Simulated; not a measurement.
The structure in question:

```xyz
8
Lattice="5.6544 0.0000 0.0000 0.0000 5.6544 0.0000 0.0000 0.0000 5.6544" Properties=species:S:1:pos:R:3 pbc="T T T"
Zn    0.0000    0.0000    0.0000
Se    1.4136    1.4136    1.4136
Zn    0.0000    2.8272    2.8272
Se    1.4136    4.2408    4.2408
Zn    2.8272    0.0000    2.8272
Se    4.2408    1.4136    4.2408
Zn    2.8272    2.8272    0.0000
Se    4.2408    4.2408    1.4136
```

### Characterise the structure given above.

The structure is one of ZnSe. Its lattice is face-centred cubic, its space group F-43m (No. 216). It belongs to the family called zinc blende (sphalerite type). With Z = 4, the cell contains 4 Zn, 4 Se. Zn is coordinated by four Se in a tetrahedral arrangement at 2.45 Å. The coordination shell of Se holds four Zn in a tetrahedral arrangement at 2.45 Å. The bonds build a three-dimensional framework.

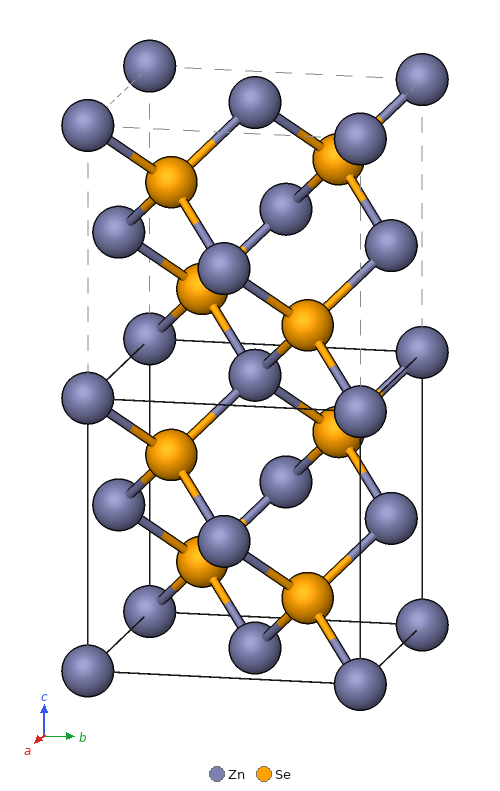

A ball-and-stick rendering, viewed slightly off an axis. 1×1×2 cells are drawn; the solid outline is the conventional unit cell. Colours: zinc blue, selenium orange.

Origin of the cell: a structure as deposited in the Crystallography Open Database. It was relaxed with DFT LDA, scalar-relativistic, plane waves, PAW under a constraint or pressure on the cell, so some stress remains.

The LDA cell relaxation behind this (2 atoms in its input) took 13 s of wall time on one thread of AMD EPYC 7R43 (Zen 3), with a peak memory of 0.35 GiB. Launch command: `dft run input.yaml --threads 1 --pin off --max-ram 3072MiB --backend cpu --events-out ev --progress --plain --runs-dir out`. The host was shared, and the program was a development build.
